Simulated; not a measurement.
## Molecular dynamics of SnSiH5O2F (part 1 of 2)

The run: molecular dynamics of SnSiH5O2F, SMILES [OH][SnH]([F])[O][SiH3]. Method and program: RKS revPBE/def2-SVP.

The geometry comes from this level: PBE0-D4/def2-TZVP. Figures and captions count atoms from 1; the log counts them from 0 in places.

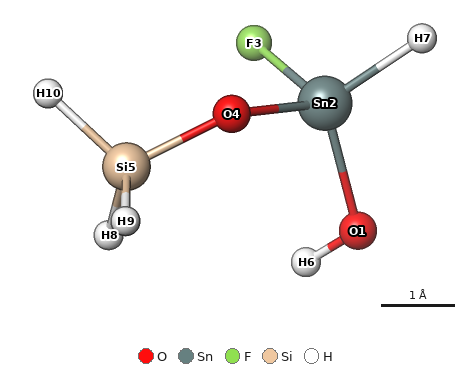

*The starting structure (ball-and-stick view, seen at a tilt; atoms are numbered from 1 in the order of the input). Sticks mark near contacts.*

Bond lengths as drawn: F–Sn 1.91 Å, H–O 0.96 Å, H–Si 1.49 Å, H–Sn 1.68 Å, O–Si 1.64 Å and O–Sn 1.93 to 1.94 Å.

**Input file**
```yaml
crystal:
  periodic: [false, false, false]
  atoms:
    - {symbol: O, position_ang: [-1.192673, -1.601804, 1.324394]}
    - {symbol: Sn, position_ang: [0.593536, -1.297469, 0.639987]}
    - {symbol: F, position_ang: [0.639177, -2.139179, -1.076191]}
    - {symbol: O, position_ang: [0.830823, 0.578508, 0.239030]}
    - {symbol: Si, position_ang: [0.015739, 1.682545, -0.658133]}
    - {symbol: H, position_ang: [-1.880995, -1.480614, 0.664435]}
    - {symbol: H, position_ang: [1.796166, -1.872783, 1.664769]}
    - {symbol: H, position_ang: [-1.327128, 1.157322, -1.039976]}
    - {symbol: H, position_ang: [-0.163172, 2.921522, 0.140822]}
    - {symbol: H, position_ang: [0.771730, 2.000753, -1.896137]}
basis:
  gaussian: {orbitals: def2-SVP}
hamiltonian: {xc: {name: revPBE}}
md: {timestep: 1 fs, n_steps: 20, ensemble: nve, temperature: 300, initial_velocities: maxwell_boltzmann, seed: 927}
```

Launch command:
```bash
dft run in.yaml --threads 4 --pin off --events-out ev --progress --plain --max-ram 10444MiB
```

**Log**
```
Functional definition: revPBE
  name "revPBE"
  cite "Zhang & Yang, Phys. Rev. Lett. 80, 890 (1998) doi:10.1103/PhysRevLett.80.890"
  cite "Perdew, Burke & Ernzerhof, Phys. Rev. Lett. 77, 3865 (1996) doi:10.1103/PhysRevLett.77.3865"
  parameter kappa = 1.245
  parameter beta = 0.06672455060314922
  exchange = pbe_x(kappa = kappa, mu = beta*pi^2/3)
  correlation = pbe_c(beta = beta)
1211 factors; their error is unknown
mean field evaluation 1: about -20579.5513 eV, gradient 8.5e1 eV
mean field evaluation 2: about -20504.0057 eV, gradient 2.0e2 eV
mean field evaluation 4: about -20591.4809 eV, gradient 2.5e1 eV
mean field evaluation 8: about -20592.5227 eV, gradient 1.7e-1 eV
mean field evaluation 16: about -20592.4705 eV, gradient 1.8e-4 eV
mean field -20592.47051428 eV, -756.7593333218 hartree, gradient 3.5e-5 eV, S^2 0.000000; 0 other end points of the search recorded, 0 dependent functions left out
the calculation of the forces begins
reference -20592.47057096 eV, -756.7593354047 hartree; 33, 33 occupied and 78, 78 virtual orbitals, 1211 factors
md step     0: t =     0.00 fs  T =   300.0 K  F+E_penalty+E_count = -20592.47051428 eV  E_kin = 0.310224 eV  conserved = -20592.16029028 eV  (27 SCF iters)
these checks for a lower state are left out or cut short: starts, cluster_reference, orbital_swaps, neighbouring_geometries, increment
1211 factors; their error is unknown
mean field -20592.44632094 eV, -756.7584442329 hartree, gradient 1.5e-5 eV, S^2 0.000000; 0 other end points of the search recorded, 0 dependent functions left out
[... from here on the field's lines of each further geometry are left out, up to the last ...]
md step     1: t =     1.00 fs  T =   276.8 K  F+E_penalty+E_count = -20592.44632094 eV  E_kin = 0.286246 eV  conserved = -20592.16007461 eV  (29 SCF iters)
md step     2: t =     2.00 fs  T =   237.5 K  F+E_penalty+E_count = -20592.40383502 eV  E_kin = 0.245579 eV  conserved = -20592.15825596 eV  (30 SCF iters)
md step     3: t =     3.00 fs  T =   205.3 K  F+E_penalty+E_count = -20592.36931386 eV  E_kin = 0.212330 eV  conserved = -20592.15698372 eV  (30 SCF iters)
md step     4: t =     4.00 fs  T =   197.3 K  F+E_penalty+E_count = -20592.36161198 eV  E_kin = 0.204000 eV  conserved = -20592.15761237 eV  (30 SCF iters)
md step     5: t =     5.00 fs  T =   205.5 K  F+E_penalty+E_count = -20592.37175704 eV  E_kin = 0.212535 eV  conserved = -20592.15922207 eV  (30 SCF iters)
md step     6: t =     6.00 fs  T =   209.3 K  F+E_penalty+E_count = -20592.37620830 eV  E_kin = 0.216453 eV  conserved = -20592.15975575 eV  (30 SCF iters)
md step     7: t =     7.00 fs  T =   201.5 K  F+E_penalty+E_count = -20592.36700215 eV  E_kin = 0.208376 eV  conserved = -20592.15862658 eV  (30 SCF iters)
md step     8: t =     8.00 fs  T =   194.7 K  F+E_penalty+E_count = -20592.35930283 eV  E_kin = 0.201352 eV  conserved = -20592.15795058 eV  (30 SCF iters)
md step     9: t =     9.00 fs  T =   197.3 K  F+E_penalty+E_count = -20592.36262957 eV  E_kin = 0.204040 eV  conserved = -20592.15858925 eV  (30 SCF iters)
md step    10: t =    10.00 fs  T =   203.5 K  F+E_penalty+E_count = -20592.36914585 eV  E_kin = 0.210454 eV  conserved = -20592.15869180 eV  (29 SCF iters)
md step    11: t =    11.00 fs  T =   212.5 K  F+E_penalty+E_count = -20592.37762821 eV  E_kin = 0.219758 eV  conserved = -20592.15787034 eV  (30 SCF iters)
md step    12: t =    12.00 fs  T =   234.3 K  F+E_penalty+E_count = -20592.39980629 eV  E_kin = 0.242313 eV  conserved = -20592.15749316 eV  (30 SCF iters)
md step    13: t =    13.00 fs  T =   273.1 K  F+E_penalty+E_count = -20592.44089828 eV  E_kin = 0.282428 eV  conserved = -20592.15847041 eV  (30 SCF iters)
md step    14: t =    14.00 fs  T =   315.2 K  F+E_penalty+E_count = -20592.48604678 eV  E_kin = 0.325903 eV  conserved = -20592.16014365 eV  (30 SCF iters)
md step    15: t =    15.00 fs  T =   338.7 K  F+E_penalty+E_count = -20592.51091751 eV  E_kin = 0.350270 eV  conserved = -20592.16064714 eV  (30 SCF iters)
md step    16: t =    16.00 fs  T =   337.9 K  F+E_penalty+E_count = -20592.50874938 eV  E_kin = 0.349375 eV  conserved = -20592.15937435 eV  (30 SCF iters)
md step    17: t =    17.00 fs  T =   328.1 K  F+E_penalty+E_count = -20592.49762230 eV  E_kin = 0.339304 eV  conserved = -20592.15831829 eV  (30 SCF iters)
md step    18: t =    18.00 fs  T =   323.6 K  F+E_penalty+E_count = -20592.49310130 eV  E_kin = 0.334604 eV  conserved = -20592.15849771 eV  (28 SCF iters)
md step    19: t =    19.00 fs  T =   323.6 K  F+E_penalty+E_count = -20592.49346022 eV  E_kin = 0.334615 eV  conserved = -20592.15884513 eV  (30 SCF iters)
the calculation of the forces begins
reference -20592.49332226 eV, -756.7601714996 hartree; 33, 33 occupied and 78, 78 virtual orbitals, 1211 factors
1211 factors; their error is unknown
mean field evaluation 192: about -20592.4933 eV, gradient 1.0e-2 eV
mean field -20592.49326549 eV, -756.7601694134 hartree, gradient 1.9e-5 eV, S^2 0.000000; 1 other end points of the search recorded, 0 dependent functions left out
the calculation of the forces begins
reference -20592.49332226 eV, -756.7601714996 hartree; 33, 33 occupied and 78, 78 virtual orbitals, 1211 factors
md step    20: t =    20.00 fs  T =   323.3 K  F+E_penalty+E_count = -20592.49326549 eV  E_kin = 0.334317 eV  conserved = -20592.15894875 eV  (28 SCF iters)
```

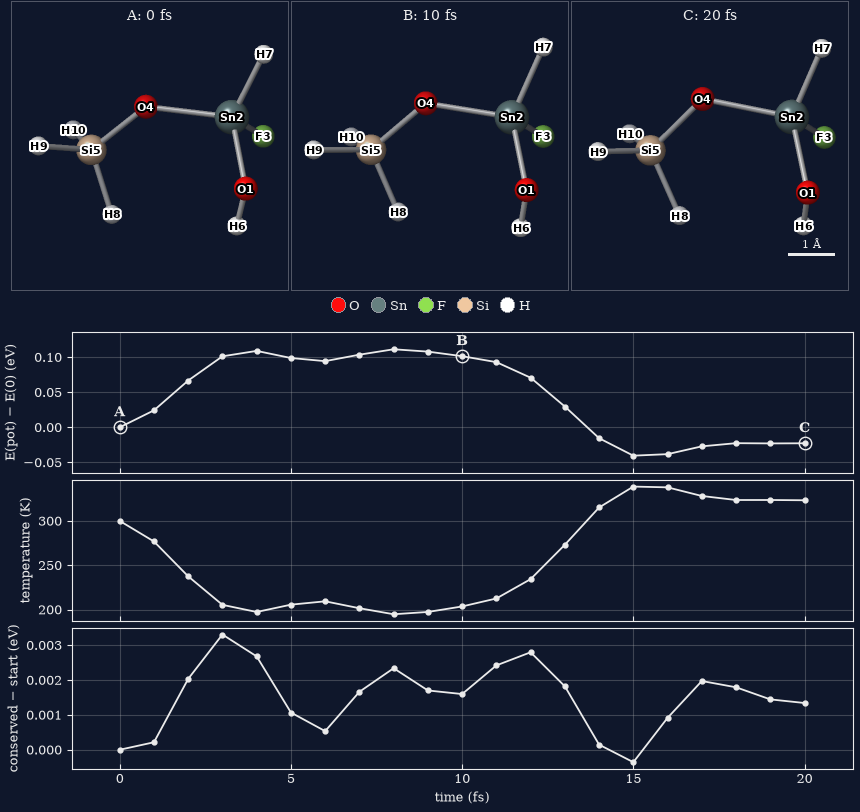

*Frames of the molecular dynamics (ball-and-stick, seen at a tilt) above the curves, on which the letters mark them.*

The trajectory kept here has 21 frames over 20 fs. The temperature starts at 300 K, ranges from 195 to 339 K and averages 292 K over the second half. The potential energy ends 0.023 eV below its first value. The conserved quantity stays within 0.0037 eV. After an unweighted best fit of the last frame on the first, the root-mean-square displacement is 0.13 Å.

```
Total energy: -20592.49332226 eV, -756.7601714996 hartree
Atom 0 at    -1.287176    -1.657798     1.341570 Å, force     0.171196     0.183356    -0.915579 eV/Å
Atom 1 at     0.592396    -1.297727     0.650300 Å, force    -0.059824     0.415827    -0.347748 eV/Å
Atom 2 at     0.625501    -2.168331    -1.116248 Å, force    -0.116776     0.038821     0.038788 eV/Å
Atom 3 at     0.991873     0.657348     0.241986 Å, force    -0.528579    -0.242039    -0.092540 eV/Å
Atom 4 at    -0.005972     1.698692    -0.673967 Å, force    -0.666634    -1.241787     0.489442 eV/Å
Atom 5 at    -1.830647    -1.651083     0.502278 Å, force     0.307624    -0.042308     0.758020 eV/Å
Atom 6 at     1.977269    -1.836332     1.476380 Å, force     0.008434    -0.116131     0.331622 eV/Å
Atom 7 at    -1.378695     0.983268    -0.954837 Å, force     0.750429     0.429393     0.017682 eV/Å
Atom 8 at    -0.299635     2.920933     0.094104 Å, force    -0.094852     0.477195     0.324904 eV/Å
Atom 9 at     0.668974     2.076763    -1.921943 Å, force     0.228982     0.097671    -0.604590 eV/Å
Dipole moment:    -0.019855    -0.026418     0.203639 e Å
```

**Trajectory as extended XYZ (Å, eV, eV/Å), 21 frames, from step=0 to step=20**
```
10
Properties=species:S:1:pos:R:3:forces:R:3 step=0 time_fs=0.0 energy=-20592.47051 temperature=300.0
O    -1.1927   -1.6018    1.3244   -0.7059  -0.3543   1.1217
Sn    0.5935   -1.2975    0.6400    0.6896  -0.4891   0.6793
F     0.6392   -2.1392   -1.0762    0.0667  -0.6162  -1.2251
O     0.8308    0.5785    0.2390    0.8937   0.4454   0.4972
Si    0.0157    1.6825   -0.6581   -0.4456   0.6578  -0.5235
H    -1.8810   -1.4806    0.6644   -0.5170   0.1100  -0.5520
H     1.7962   -1.8728    1.6648    0.2778  -0.1230   0.2840
H    -1.3271    1.1573   -1.0400   -0.3571  -0.0783  -0.1227
H    -0.1632    2.9215    0.1408   -0.0631   0.3317   0.1693
H     0.7717    2.0008   -1.8961    0.1611   0.1161  -0.3282
10
Properties=species:S:1:pos:R:3:forces:R:3 step=1 time_fs=1.0 energy=-20592.44632 temperature=276.8
O    -1.1918   -1.6036    1.3222   -1.2496  -0.2812   0.7070
Sn    0.5928   -1.2972    0.6397    0.7512  -0.4606   0.8027
F     0.6385   -2.1369   -1.0706    0.0619  -0.6975  -1.3961
O     0.8360    0.5766    0.2384    0.8695   0.6078   0.4440
Si    0.0171    1.6839   -0.6567   -0.9270   0.0202  -0.5235
H    -1.8953   -1.4905    0.6566    0.0221   0.0307  -0.0909
H     1.8209   -1.8724    1.6389    0.2263  -0.1082   0.2839
H    -1.3354    1.1285   -1.0537   -0.0424   0.0822   0.0201
H    -0.1698    2.9117    0.1227   -0.1120   0.6068   0.3805
H     0.7395    1.9955   -1.8926    0.4000   0.1998  -0.6278
10
Properties=species:S:1:pos:R:3:forces:R:3 step=2 time_fs=2.0 energy=-20592.40384 temperature=237.5
O    -1.1917   -1.6056    1.3204   -1.7424  -0.2220   0.3213
Sn    0.5921   -1.2970    0.6394    0.8404  -0.4584   0.9483
F     0.6379   -2.1350   -1.0656    0.0566  -0.7695  -1.5478
O     0.8418    0.5751    0.2381    0.8327   0.7756   0.3802
Si    0.0182    1.6853   -0.6555   -1.2991  -0.4933  -0.5432
H    -1.9094   -1.5002    0.6479    0.5283  -0.0305   0.3325
H     1.8477   -1.8730    1.6157    0.1303  -0.0731   0.2494
H    -1.3440    1.1005   -1.0671    0.2372   0.2349   0.1552
H    -0.1776    2.9076    0.1082   -0.1467   0.7821   0.5233
H     0.7110    1.9922   -1.8950    0.5629   0.2542  -0.8193
10
Properties=species:S:1:pos:R:3:forces:R:3 step=3 time_fs=3.0 energy=-20592.36931 temperature=205.3
O    -1.1927   -1.6076    1.3188   -1.9724  -0.1976   0.1369
Sn    0.5916   -1.2968    0.6392    0.9424  -0.4758   1.1041
F     0.6372   -2.1334   -1.0615    0.0499  -0.8296  -1.6751
O     0.8480    0.5740    0.2379    0.7852   0.9378   0.3110
Si    0.0188    1.6865   -0.6545   -1.5133  -0.7850  -0.6071
H    -1.9184   -1.5101    0.6423    0.7940  -0.0509   0.5390
H     1.8758   -1.8743    1.5950    0.0022  -0.0246   0.1937
H    -1.3504    1.0748   -1.0791    0.4473   0.3616   0.2688
H    -0.1867    2.9110    0.0987   -0.1536   0.7989   0.5614
H     0.6879    1.9912   -1.9053    0.6182   0.2651  -0.8327
10
Properties=species:S:1:pos:R:3:forces:R:3 step=4 time_fs=4.0 energy=-20592.36161 temperature=197.3
O    -1.1948   -1.6099    1.3173   -1.8621  -0.2058   0.2106
Sn    0.5910   -1.2966    0.6391    1.0398  -0.5023   1.2543
F     0.6366   -2.1323   -1.0582    0.0414  -0.8761  -1.7739
O     0.8547    0.5735    0.2380    0.7294   1.0835   0.2415
Si    0.0189    1.6874   -0.6537   -1.5685  -0.8257  -0.7218
H    -1.9199   -1.5205    0.6420    0.7433  -0.0319   0.4681
H     1.9040   -1.8758    1.5761   -0.1400   0.0286   0.1315
H    -1.3524    1.0525   -1.0886    0.5747   0.4522   0.3534
H    -0.1973    2.9221    0.0946   -0.1265   0.6456   0.4898
H     0.6708    1.9929   -1.9236    0.5686   0.2319  -0.6535
10
Properties=species:S:1:pos:R:3:forces:R:3 step=5 time_fs=5.0 energy=-20592.37176 temperature=205.5
O    -1.1981   -1.6122    1.3159   -1.4304  -0.2355   0.5289
Sn    0.5906   -1.2965    0.6391    1.1173  -0.5268   1.3823
F     0.6361   -2.1316   -1.0558    0.0307  -0.9076  -1.8417
O     0.8618    0.5737    0.2382    0.6672   1.2036   0.1759
Si    0.0185    1.6880   -0.6531   -1.4940  -0.6609  -0.8656
H    -1.9142   -1.5313    0.6461    0.3925   0.0148   0.1341
H     1.9308   -1.8771    1.5584   -0.2778   0.0780   0.0758
H    -1.3490    1.0346   -1.0946    0.6173   0.5020   0.4054
H    -0.2091    2.9394    0.0952   -0.0706   0.3646   0.3370
H     0.6591    1.9967   -1.9481    0.4477   0.1677  -0.3322
```

Time and hardware: the run behind this (10 atoms in its input) took 25 s (wall time) on 4 threads of Arm Neoverse V1. The host was shared, so the time is rough. The program was a development build.
